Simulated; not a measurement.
# CHAlO (singlet): correlated methods under varied settings at a displaced geometry (v1)

Aim: run CHAlO (singlet) at one geometry under a spread of methods and options, and see what each costs and gives.

The runs use an electronic-structure code, Gaussian basis; the settings change from run to run.

12 further runs of the same task are left out: 4 that didn't finish, 8 set aside as unsound or not needed.

### Step 1. The geometry

The geometry is a PBE0/def2-TZVP stationary point (not a proven minimum) with its atoms shifted at random (size 0.040 Å).

4 atoms, charge 0, spin multiplicity 1.

Atoms are counted from 1 here; the program's logs count them from 0.

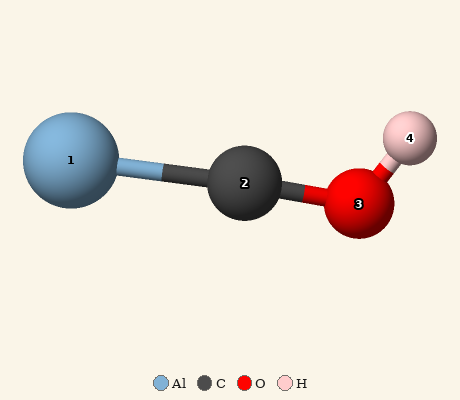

The structure; aluminium light blue, carbon dark grey, oxygen red, hydrogen pink; atoms are numbered from 1 in the order of the file.

### Step 2. CCSD on RHF/cc-pVDZ

in.yaml

```yaml
crystal:
  periodic: [false, false, false]
  atoms:
    - {symbol: Al, position_ang: [-0.007584, -0.162488, 2.221100]}
    - {symbol: C, position_ang: [0.148736, -0.118902, 0.276420]}
    - {symbol: O, position_ang: [0.023110, -0.246429, -1.011788]}
    - {symbol: H, position_ang: [-0.164262, 0.527819, -1.485731]}
basis:
  gaussian: {orbitals: cc-pVDZ, fitting: {mean_field: def2-universal-jkfit}}
magnetization: {spin_polarized: false}
correlation: {method: ccsd, electrons: valence}
```

The run is started by

```bash
$ dft run in.yaml --threads 1 --pin off --events-out ev --progress --plain --max-ram 2393MiB
```

The program printed:

```text
Functional definition: HF
  name "HF"
  cite "Fock, Z. Phys. 61, 126 (1930) doi:10.1007/BF01340294"
  parent pbe
  exchange = exact_x
  correlation = 0
298 factors; integrals over basis functions are off by at most 1.8e-1 eV
mean field evaluation 1: about -9661.3698 eV, gradient 2.0e1 eV
mean field evaluation 2: about -9662.3305 eV, gradient 9.6e0 eV
mean field evaluation 4: about -9662.5818 eV, gradient 8.5e-1 eV
mean field evaluation 8: about -9662.5906 eV, gradient 1.4e-6 eV
mean field evaluation 16: about -9662.4891 eV, gradient 2.2e0 eV
mean field evaluation 32: about -9660.2920 eV, gradient 1.8e1 eV
mean field evaluation 64: about -9657.2184 eV, gradient 8.8e0 eV
mean field -9662.59062114 eV, -355.0936557878 hartree, gradient 1.4e-6 eV, S^2 0.000000; 7 other end points of the search recorded, 0 dependent functions left out; unrestricted orbitals would lower it
determinant -9662.59062114 eV, -355.0936557878 hartree, with singles and doubles -9672.79753553 eV, -355.4687529732 hartree
determinant -9661.46130465 eV, -355.0521541722 hartree, with singles and doubles -9671.52871168 eV, -355.4221245565 hartree
7 core orbitals not correlated: weight in the atoms' cores, before any rotation towards them, 1.000 or more for the frozen orbitals, at most 0.000 for the correlated occupied ones
reference -9662.59062114 eV, -355.0936557878 hartree; 7, 7 occupied and 37, 37 virtual orbitals, 298 factors
second order -9.31851462 eV of doubles, -0.00000000 eV of singles
cycle   1  -10.20772056 eV  change   -8.1e-4 eV  update   2.7e-3
cycle   2  -10.20815237 eV  change   -4.3e-4 eV  update   2.2e-3
cycle   3  -10.20802155 eV  change    1.3e-4 eV  update   1.5e-3
cycle   4  -10.20837359 eV  change   -3.5e-4 eV  update   6.3e-4
cycle   5  -10.20928805 eV  change   -9.1e-4 eV  update   3.3e-4
cycle   6  -10.20948917 eV  change   -2.0e-4 eV  update   2.3e-4
cycle   7  -10.20931609 eV  change    1.7e-4 eV  update   1.8e-4
cycle   8  -10.20915845 eV  change    1.6e-4 eV  update   1.6e-4
cycle   9  -10.20911742 eV  change    4.1e-5 eV  update   1.4e-4
cycle  10  -10.20927750 eV  change   -1.6e-4 eV  update   9.0e-5
cycle  11  -10.20929718 eV  change   -2.0e-5 eV  update   5.8e-5
cycle  12  -10.20925369 eV  change    4.3e-5 eV  update   4.1e-5
cycle  13  -10.20926380 eV  change   -1.0e-5 eV  update   1.9e-5
cycle  14  -10.20925955 eV  change    4.3e-6 eV  update   8.8e-6
Total energy: -9672.79988069 eV, -355.4688391562 hartree
```

It took 0.87 s on 1 thread of Arm Neoverse V2, shared host.

From the report: correlation -10.2093 eV; T1 0.028; largest double amplitude 0.10.

### Step 3. HF/cc-pVDZ

in.yaml: that of step 2 with these lines changed.

```diff
@@ -8,4 +8,5 @@
 basis:
-  gaussian: {orbitals: cc-pVDZ, fitting: {mean_field: def2-universal-jkfit}}
-magnetization: {spin_polarized: false}
-correlation: {method: ccsd, electrons: valence}
+  gaussian: {orbitals: cc-pVDZ, point_charges: [{charge: 0.50, position_ang: [5.049, 0.442, 0.258]}]}
+magnetization: {spin_polarized: true, initial_magnetization: 0}
+hamiltonian: {xc: hf}
+output: {orbitals: {seedname: orbitals}}
```

The command is unchanged.

The program printed:

```text
Functional definition: HF
  name "HF"
  cite "Fock, Z. Phys. 61, 126 (1930) doi:10.1007/BF01340294"
  parent pbe
  exchange = exact_x
  correlation = 0
488 factors; integrals over basis functions are off by at most 1.1e-3 eV
mean field evaluation 1: about -9661.3125 eV, gradient 1.4e1 eV
mean field evaluation 2: about -9661.3155 eV, gradient 1.4e1 eV
mean field evaluation 4: about -9662.5082 eV, gradient 2.1e0 eV
mean field evaluation 8: about -9662.5595 eV, gradient 7.1e-3 eV
mean field evaluation 16: about -9662.5826 eV, gradient 3.1e-1 eV
mean field evaluation 32: about -9662.9114 eV, gradient 1.3e0 eV
mean field evaluation 64: about -9663.2422 eV, gradient 2.9e-2 eV
mean field evaluation 96: about -9663.2373 eV, gradient 1.6e-1 eV
mean field evaluation 128: about -9663.2400 eV, gradient 2.5e-2 eV
mean field evaluation 160: about -9663.1098 eV, gradient 8.7e-1 eV
mean field evaluation 192: about -9661.2825 eV, gradient 5.8e0 eV
mean field evaluation 224: about -9663.0250 eV, gradient 1.2e0 eV
mean field evaluation 256: about -9662.2511 eV, gradient 1.5e0 eV
mean field evaluation 288: about -9660.5972 eV, gradient 3.2e0 eV
mean field evaluation 320: about -9662.5595 eV, gradient 4.6e-4 eV
mean field -9663.25665791 eV, -355.1181321877 hartree, gradient 8.4e-6 eV, S^2 0.996300; 8 other end points of the search recorded, 0 dependent functions left out
reference -9663.25665791 eV, -355.1181321877 hartree; 14, 14 occupied and 37, 37 virtual orbitals, 488 factors
Total energy: -9663.25665791 eV, -355.1181321877 hartree
```

It took 2 s on 1 thread of Arm Neoverse V2, shared host.

From the report: ⟨S²⟩ of the determinant 0.996 (pure singlet: 0.00). The determinant is far from a pure spin state, so its energy mixes those of several spin states (harmless only where they are near-degenerate, as at dissociation).

### Step 4. BCCD on RHF/cc-pVDZ

in.yaml

```yaml
crystal:
  periodic: [false, false, false]
  atoms:
    - {symbol: Al, position_ang: [-0.007584, -0.162488, 2.221100]}
    - {symbol: C, position_ang: [0.148736, -0.118902, 0.276420]}
    - {symbol: O, position_ang: [0.023110, -0.246429, -1.011788]}
    - {symbol: H, position_ang: [-0.164262, 0.527819, -1.485731]}
basis:
  gaussian: {orbitals: cc-pVDZ}
magnetization: {spin_polarized: false}
correlation: {method: bccd, electrons: outside_noble_gas}
```

The command is unchanged.

The program printed:

```text
Functional definition: HF
  name "HF"
  cite "Fock, Z. Phys. 61, 126 (1930) doi:10.1007/BF01340294"
  parent pbe
  exchange = exact_x
  correlation = 0
488 factors; integrals over basis functions are off by at most 1.1e-3 eV
mean field evaluation 1: about -9661.3676 eV, gradient 2.0e1 eV
mean field evaluation 2: about -9661.3706 eV, gradient 2.0e1 eV
mean field evaluation 4: about -9662.5408 eV, gradient 3.0e0 eV
mean field evaluation 8: about -9662.5911 eV, gradient 1.7e-1 eV
mean field evaluation 16: about -9662.5796 eV, gradient 8.5e-1 eV
mean field evaluation 32: about -9662.1156 eV, gradient 7.1e0 eV
mean field evaluation 64: about -9646.0646 eV, gradient 3.5e1 eV
mean field -9662.59167097 eV, -355.0936943681 hartree, gradient 6.5e-6 eV, S^2 0.000000; 7 other end points of the search recorded, 0 dependent functions left out; unrestricted orbitals would lower it
mean field evaluation 96: about -9662.6913 eV, gradient 6.1e0 eV
determinant -9662.59167097 eV, -355.0936943681 hartree, with singles and doubles -9672.79627622 eV, -355.4687066943 hartree
determinant -9661.46214845 eV, -355.0521851814 hartree, with singles and doubles -9671.52722338 eV, -355.4220698626 hartree
7 core orbitals not correlated: weight in the atoms' cores, before any rotation towards them, 1.000 or more for the frozen orbitals, at most 0.000 for the correlated occupied ones
reference -9662.59167097 eV, -355.0936943681 hartree; 7, 7 occupied and 37, 37 virtual orbitals, 488 factors
second order -9.31840750 eV of doubles, -0.00000000 eV of singles
cycle   1  -10.16721598 eV  change    3.7e-2 eV  update   1.7e-2
cycle   2  -10.17170211 eV  change   -4.5e-3 eV  update   5.2e-3
cycle   3  -10.17283291 eV  change   -1.1e-3 eV  update   2.6e-3
cycle   4  -10.16994563 eV  change    2.9e-3 eV  update   1.5e-3
cycle   5  -10.17070138 eV  change   -7.6e-4 eV  update   1.0e-3
cycle   6  -10.17121177 eV  change   -5.1e-4 eV  update   5.1e-4
cycle   7  -10.17108996 eV  change    1.2e-4 eV  update   2.2e-4
cycle   8  -10.17108999 eV  change   -3.3e-8 eV  update   1.5e-4
cycle   9  -10.17106287 eV  change    2.7e-5 eV  update   1.2e-4
cycle  10  -10.17103560 eV  change    2.7e-5 eV  update   9.8e-5
cycle  11  -10.17102310 eV  change    1.2e-5 eV  update   8.4e-5
cycle  12  -10.17104559 eV  change   -2.2e-5 eV  update   6.1e-5
cycle  13  -10.17103388 eV  change    1.2e-5 eV  update   3.2e-5
cycle  14  -10.17104068 eV  change   -6.8e-6 eV  update   1.9e-5
cycle  15  -10.17103998 eV  change    6.9e-7 eV  update   1.1e-5
Total energy: -9672.76271095 eV, -355.4674731933 hartree
```

Wall time 1.2 s (1 thread of Arm Neoverse V2, shared host).

From the report: correlation -10.1710 eV; largest double amplitude 0.09.

### Step 5. CCSD(T) on RHF/cc-pVDZ

in.yaml: that of step 4 with these lines changed.

```diff
@@ -10,2 +10,4 @@
 magnetization: {spin_polarized: false}
-correlation: {method: bccd, electrons: outside_noble_gas}
+correlation: {method: ccsd_t, electrons: outside_noble_gas}
+accuracy: high
+output: {forces: true}
```

The command is unchanged.

The program printed:

```text
Functional definition: HF
  name "HF"
  cite "Fock, Z. Phys. 61, 126 (1930) doi:10.1007/BF01340294"
  parent pbe
  exchange = exact_x
  correlation = 0
1043 factors; integrals over basis functions are off by at most 3.3e-9 eV
mean field evaluation 1: about -9661.3664 eV, gradient 2.0e1 eV
mean field evaluation 2: about -9661.3704 eV, gradient 2.0e1 eV
mean field evaluation 4: about -9662.5410 eV, gradient 3.0e0 eV
mean field evaluation 8: about -9662.5912 eV, gradient 1.7e-1 eV
mean field evaluation 16: about -9662.3271 eV, gradient 9.6e0 eV
mean field evaluation 32: about -9660.3133 eV, gradient 1.7e1 eV
mean field evaluation 64: about -9658.2129 eV, gradient 2.0e1 eV
mean field -9662.59173170 eV, -355.0936966001 hartree, gradient 2.6e-8 eV, S^2 0.000000; 7 other end points of the search recorded, 0 dependent functions left out; unrestricted orbitals would lower it
mean field evaluation 96: about -9662.6744 eV, gradient 5.2e0 eV
determinant -9662.59173170 eV, -355.0936966001 hartree, with singles and doubles -9672.79635495 eV, -355.4687095877 hartree
determinant -9661.46220986 eV, -355.0521874381 hartree, with singles and doubles -9671.52730251 eV, -355.4220727707 hartree
7 core orbitals not correlated: weight in the atoms' cores, before any rotation towards them, 1.000 or more for the frozen orbitals, at most 0.000 for the correlated occupied ones
reference -9662.59173170 eV, -355.0936966001 hartree; 7, 7 occupied and 37, 37 virtual orbitals, 1043 factors
second order -9.31845877 eV of doubles, -0.00000000 eV of singles
cycle   1  -10.20544546 eV  change   -8.2e-4 eV  update   2.8e-3
cycle   2  -10.20588685 eV  change   -4.4e-4 eV  update   2.2e-3
cycle   3  -10.20576722 eV  change    1.2e-4 eV  update   1.5e-3
cycle   4  -10.20611349 eV  change   -3.5e-4 eV  update   6.3e-4
cycle   5  -10.20702857 eV  change   -9.2e-4 eV  update   3.3e-4
cycle   6  -10.20723111 eV  change   -2.0e-4 eV  update   2.3e-4
cycle   7  -10.20705784 eV  change    1.7e-4 eV  update   1.8e-4
cycle   8  -10.20689945 eV  change    1.6e-4 eV  update   1.6e-4
cycle   9  -10.20686077 eV  change    3.9e-5 eV  update   1.4e-4
cycle  10  -10.20701726 eV  change   -1.6e-4 eV  update   9.0e-5
cycle  11  -10.20703815 eV  change   -2.1e-5 eV  update   5.9e-5
cycle  12  -10.20699510 eV  change    4.3e-5 eV  update   4.1e-5
cycle  13  -10.20700411 eV  change   -9.0e-6 eV  update   1.9e-5
cycle  14  -10.20700016 eV  change    3.9e-6 eV  update   8.8e-6
cycle  15  -10.20700476 eV  change   -4.6e-6 eV  update   3.5e-6
cycle  16  -10.20700543 eV  change   -6.7e-7 eV  update   1.6e-6
cycle  17  -10.20700343 eV  change    2.0e-6 eV  update   7.4e-7
cycle  18  -10.20700258 eV  change    8.5e-7 eV  update   3.8e-7
cycle  19  -10.20700220 eV  change    3.8e-7 eV  update   2.3e-7
cycle  20  -10.20700221 eV  change   -1.0e-8 eV  update   1.3e-7
cycle  21  -10.20700229 eV  change   -7.9e-8 eV  update   7.1e-8
cycle  22  -10.20700223 eV  change    5.3e-8 eV  update   6.3e-8
cycle  23  -10.20700228 eV  change   -4.9e-8 eV  update   4.3e-8
cycle  24  -10.20700249 eV  change   -2.1e-7 eV  update   1.4e-7
cycle  25  -10.20700252 eV  change   -2.9e-8 eV  update   5.5e-8
cycle  26  -10.20700254 eV  change   -2.5e-8 eV  update   3.1e-8
cycle  27  -10.20700255 eV  change   -4.0e-9 eV  update   2.0e-8
cycle  28  -10.20700254 eV  change    5.2e-9 eV  update   1.6e-8
cycle  29  -10.20700253 eV  change    1.7e-8 eV  update   1.3e-8
cycle  30  -10.20700251 eV  change    1.7e-8 eV  update   9.4e-9
cycle  31  -10.20700251 eV  change    1.3e-9 eV  update   7.2e-9
cycle  32  -10.20700251 eV  change   -4.6e-9 eV  update   6.7e-9
cycle  33  -10.20700251 eV  change   3.2e-10 eV  update   5.4e-9
cycle  34  -10.20700251 eV  change  -5.8e-10 eV  update   3.3e-9
cycle  35  -10.20700251 eV  change  -1.9e-10 eV  update   1.6e-9
perturbative correction -0.36663595 eV, -0.0134736227 hartree
the calculation of the forces begins
Total energy: -9673.16537017 eV, -355.4822706467 hartree
Atom 0 at    -0.007584    -0.162488     2.221100 Å, force    -0.037017    -0.008267     0.407606 eV/Å
Atom 1 at     0.148736    -0.118902     0.276420 Å, force    -0.086746     0.394655    -0.957251 eV/Å
Atom 2 at     0.023110    -0.246429    -1.011788 Å, force     0.738130    -3.266620     1.577135 eV/Å
Atom 3 at    -0.164262     0.527819    -1.485731 Å, force    -0.614367     2.880231    -1.027489 eV/Å
Dipole moment:    -0.017956     0.256464    -0.651936 e Å
```

It took 6 s on 1 thread of Arm Neoverse V2, shared host.

From the report: correlation -10.5736 eV; T1 0.028; largest double amplitude 0.10.

### Step 6. CCSD/6-31++G**

in.yaml: that of step 5 with these lines changed.

```diff
@@ -8,6 +8,8 @@
 basis:
-  gaussian: {orbitals: cc-pVDZ}
+  gaussian: {orbitals: "6-31++G**"}
 magnetization: {spin_polarized: false}
-correlation: {method: ccsd_t, electrons: outside_noble_gas}
+hamiltonian: {xc: {name: PBE0}}
+correlation: {method: ccsd, electrons: outside_noble_gas}
 accuracy: high
+scf: {omitted_lower_state_checks: [cluster_reference]}
 output: {forces: true}
```

Same command.

The program printed:

```text
Functional definition: PBE0
  name "PBE0"
  cite "Adamo & Barone, J. Chem. Phys. 110, 6158 (1999) doi:10.1063/1.478522"
  cite "Perdew, Burke & Ernzerhof, Phys. Rev. Lett. 77, 3865 (1996) doi:10.1103/PhysRevLett.77.3865"
  parent pbe
  parameter a = 0.25
  parameter kappa = 0.804
  parameter beta = 0.06672455060314922
  exchange = (1 - a)*pbe_x(kappa = kappa, mu = beta*pi^2/3) + a*exact_x
  correlation = pbe_c(beta = beta)
these checks for a lower state are left out or cut short: cluster_reference
1203 factors; integrals over basis functions are off by at most 3.9e-9 eV
mean field evaluation 1: about -9677.7864 eV, gradient 5.4e1 eV
mean field evaluation 2: about -9677.7841 eV, gradient 5.4e1 eV
mean field evaluation 4: about -9685.8899 eV, gradient 6.1e0 eV
mean field evaluation 8: about -9686.0415 eV, gradient 4.3e-1 eV
mean field evaluation 16: about -9686.0423 eV, gradient 5.5e-3 eV
mean field evaluation 32: about -9686.0384 eV, gradient 8.8e-1 eV
mean field -9686.04225297 eV, -355.9554873613 hartree, gradient 3.8e-8 eV, S^2 0.000000; 2 other end points of the search recorded, 0 dependent functions left out; unrestricted orbitals would lower it
7 core orbitals not correlated: weight in the atoms' cores, before any rotation towards them, 1.000 or more for the frozen orbitals, at most 0.000 for the correlated occupied ones
reference -9661.71119011 eV, -355.0613372934 hartree; 7, 7 occupied and 53, 53 virtual orbitals, 1203 factors
second order -9.85486615 eV of doubles, -0.27857291 eV of singles
cycle   1  -9.89745992 eV  change    2.3e-1 eV  update   1.2e-1
cycle   2  -10.28206229 eV  change   -3.8e-1 eV  update   4.9e-2
cycle   3  -10.42454026 eV  change   -1.4e-1 eV  update   2.1e-2
cycle   4  -10.42014404 eV  change    4.4e-3 eV  update   6.5e-3
cycle   5  -10.41927312 eV  change    8.7e-4 eV  update   3.5e-3
cycle   6  -10.42073927 eV  change   -1.5e-3 eV  update   1.8e-3
cycle   7  -10.42003472 eV  change    7.0e-4 eV  update   1.0e-3
cycle   8  -10.41999112 eV  change    4.4e-5 eV  update   5.1e-4
cycle   9  -10.42039773 eV  change   -4.1e-4 eV  update   2.3e-4
cycle  10  -10.42031017 eV  change    8.8e-5 eV  update   1.2e-4
cycle  11  -10.42035803 eV  change   -4.8e-5 eV  update   7.4e-5
cycle  12  -10.42037069 eV  change   -1.3e-5 eV  update   5.4e-5
cycle  13  -10.42036850 eV  change    2.2e-6 eV  update   4.8e-5
cycle  14  -10.42038982 eV  change   -2.1e-5 eV  update   4.1e-5
cycle  15  -10.42037962 eV  change    1.0e-5 eV  update   3.3e-5
cycle  16  -10.42036421 eV  change    1.5e-5 eV  update   2.4e-5
cycle  17  -10.42036645 eV  change   -2.2e-6 eV  update   1.7e-5
cycle  18  -10.42036334 eV  change    3.1e-6 eV  update   1.1e-5
cycle  19  -10.42036947 eV  change   -6.1e-6 eV  update   5.4e-6
cycle  20  -10.42037146 eV  change   -2.0e-6 eV  update   2.1e-6
cycle  21  -10.42037119 eV  change    2.8e-7 eV  update   9.3e-7
cycle  22  -10.42037105 eV  change    1.3e-7 eV  update   4.7e-7
cycle  23  -10.42037092 eV  change    1.4e-7 eV  update   1.9e-7
cycle  24  -10.42037095 eV  change   -3.0e-8 eV  update   9.3e-8
cycle  25  -10.42037087 eV  change    7.4e-8 eV  update   6.4e-8
cycle  26  -10.42037088 eV  change   -5.0e-9 eV  update   4.6e-8
cycle  27  -10.42037090 eV  change   -1.9e-8 eV  update   1.7e-7
cycle  28  -10.42037090 eV  change    3.5e-9 eV  update   5.6e-8
cycle  29  -10.42037090 eV  change   -7.4e-9 eV  update   2.8e-8
cycle  30  -10.42037090 eV  change   3.1e-10 eV  update   1.6e-8
cycle  31  -10.42037091 eV  change   -3.9e-9 eV  update   1.1e-8
cycle  32  -10.42037091 eV  change   1.1e-10 eV  update   8.1e-9
cycle  33  -10.42037091 eV  change   -1.8e-9 eV  update   6.5e-9
cycle  34  -10.42037091 eV  change   1.4e-10 eV  update   5.3e-9
cycle  35  -10.42037091 eV  change  -6.9e-10 eV  update   3.9e-9
cycle  36  -10.42037091 eV  change   7.1e-10 eV  update   2.2e-9
cycle  37  -10.42037091 eV  change   5.3e-10 eV  update   1.2e-9
the calculation of the forces begins
Total energy: -9672.13156101 eV, -355.4442788611 hartree
Atom 0 at    -0.007584    -0.162488     2.221100 Å, force     0.034905    -0.029436     0.001679 eV/Å
Atom 1 at     0.148736    -0.118902     0.276420 Å, force    -0.199328     0.345346    -0.640033 eV/Å
Atom 2 at     0.023110    -0.246429    -1.011788 Å, force     0.694100    -2.861005     1.639370 eV/Å
Atom 3 at    -0.164262     0.527819    -1.485731 Å, force    -0.529678     2.545095    -1.001016 eV/Å
Dipole moment:    -0.038353     0.269459    -0.468973 e Å
Checks for a lower state left out: cluster_reference
```

Wall time 17 s (1 thread of Arm Neoverse V2, shared host); peak memory 0.29 GiB.

From the report: correlation -10.4204 eV; T1 0.010; largest double amplitude 0.08. The orbitals are Kohn-Sham ones, so correlation energy and T1 don't compare with those on Hartree-Fock orbitals.

### Step 7. NEVPT4(SD)(2,2)/STO-3G

in.yaml

```yaml
crystal:
  periodic: [false, false, false]
  atoms:
    - {symbol: Al, position_ang: [-0.007584, -0.162488, 2.221100]}
    - {symbol: C, position_ang: [0.148736, -0.118902, 0.276420]}
    - {symbol: O, position_ang: [0.023110, -0.246429, -1.011788]}
    - {symbol: H, position_ang: [-0.164262, 0.527819, -1.485731]}
basis:
  gaussian: {orbitals: STO-3G, point_charges: [{charge: 0.50, position_ang: [2.665, 0.503, 0.584]}]}
correlation: {method: fic_nevpt4_sd, electrons: valence, active_space: {window: {electrons: 2, orbitals: 2}}}
```

Launched as before.

The program printed:

```text
Functional definition: HF
  name "HF"
  cite "Fock, Z. Phys. 61, 126 (1930) doi:10.1007/BF01340294"
  parent pbe
  exchange = exact_x
  correlation = 0
246 factors; integrals over basis functions are off by at most 5.1e-5 eV
mean field evaluation 1: about -9539.4991 eV, gradient 1.5e1 eV
mean field evaluation 2: about -9539.5893 eV, gradient 1.5e1 eV
mean field evaluation 4: about -9540.7078 eV, gradient 1.5e0 eV
mean field evaluation 8: about -9540.7329 eV, gradient 5.5e-2 eV
mean field evaluation 16: about -9540.1518 eV, gradient 3.1e0 eV
mean field -9540.73324910 eV, -350.6154799631 hartree, gradient 3.5e-6 eV, S^2 0.000000; 3 other end points of the search recorded, 0 dependent functions left out; unrestricted orbitals would lower it
reference -9540.73324910 eV, -350.6154799631 hartree; 14, 14 occupied and 6, 6 virtual orbitals, 246 factors
state -9541.22231563 eV, -350.6334528268 hartree
state -9541.22231563 eV, -350.6334528268 hartree; corrected -9544.30916392 eV, -350.7468924090 hartree
state -9541.13851378 eV, -350.6303731655 hartree
state -9541.13851378 eV, -350.6303731655 hartree; corrected -9544.28299923 eV, -350.7459308744 hartree
state -9541.22231563 eV, -350.6334528268 hartree; corrected -9544.30916392 eV, -350.7468924090 hartree
state -9541.05536394 eV, -350.6273174651 hartree
state -9541.05536394 eV, -350.6273174651 hartree; corrected -9544.30868756 eV, -350.7468749030 hartree
state -9541.22231563 eV, -350.6334528268 hartree; corrected -9544.30916392 eV, -350.7468924090 hartree
state -9541.04862521 eV, -350.6270698213 hartree
state -9541.04862521 eV, -350.6270698213 hartree; corrected -9544.23495076 eV, -350.7441651255 hartree
state -9541.22231563 eV, -350.6334528268 hartree; corrected -9544.30916392 eV, -350.7468924090 hartree
2 active orbitals were swapped for others, from the solution at -9541.05528902 eV, -350.6273147120 hartree to that at -9541.13849852 eV, -350.6303726045 hartree; typed "places" are swapped only where nearly empty or full, and so, without "given_window_search", are "orbital_numbers", "shells" and a window whose orbitals a file names under [Active]
2 active orbitals were swapped for others, from the solution at -9541.13849852 eV, -350.6303726045 hartree to that at -9541.22231314 eV, -350.6334527352 hartree; typed "places" are swapped only where nearly empty or full, and so, without "given_window_search", are "orbital_numbers", "shells" and a window whose orbitals a file names under [Active]
Total energy: -9544.30916392 eV, -350.7468924090 hartree
```

Run time: 0.42 s. Hardware: 1 thread of Arm Neoverse V2, shared host.

From the report: 4 determinants; active occupations 1.98, 0.02.

(Part 1 of 2 ends here.)
